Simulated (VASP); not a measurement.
# Vibrational modes of GeSe

GeSe in the orthorhombic space group Pnma. The arrows show how the atoms move in two of the vibrations at the zone centre; half a period later all arrows turn round. Modes computed with LDA in VASP (2 × 6 × 6 k-points), at the computed lattice constants.

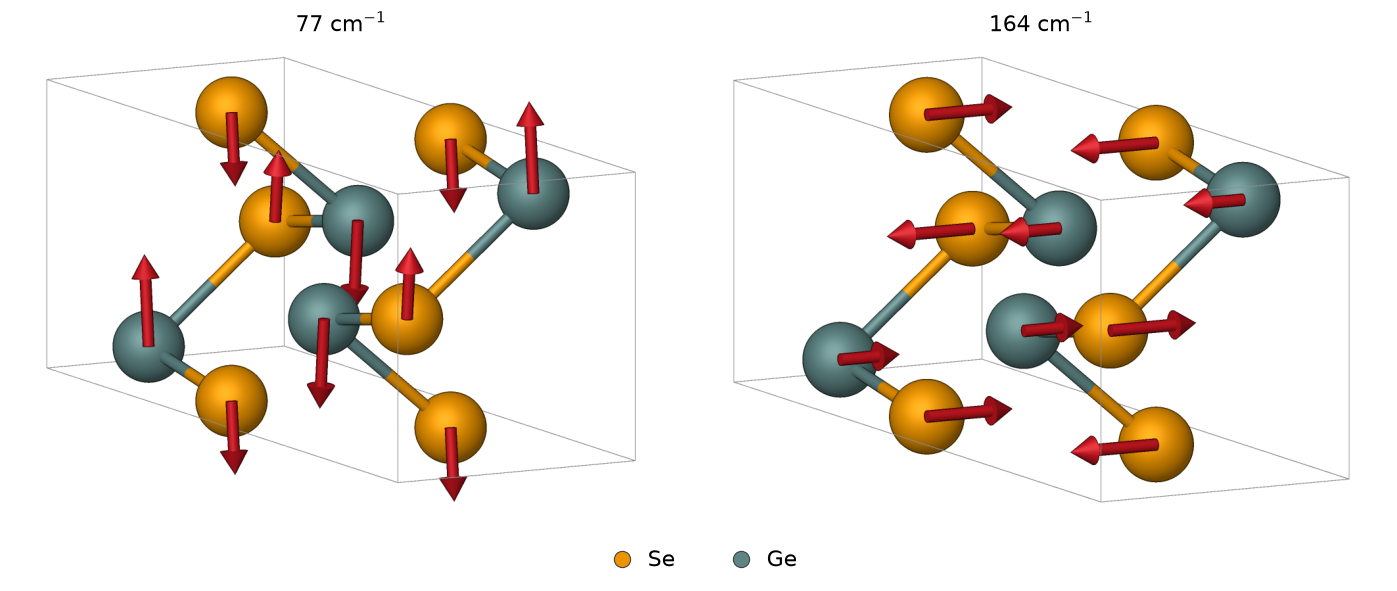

- The mode at 77 cm⁻¹: Ge has 59 % of the kinetic energy.
- The mode at 164 cm⁻¹: Se has 69 % of the kinetic energy.

Cost of the run (VASP, finite displacements, LDA, GeSe, 8 atoms, k-mesh 2×6×6, cutoff 450 eV): 5.4 min of wall time on 8 MPI ranks of AMD EPYC 7R43 (Zen 3), shared host.
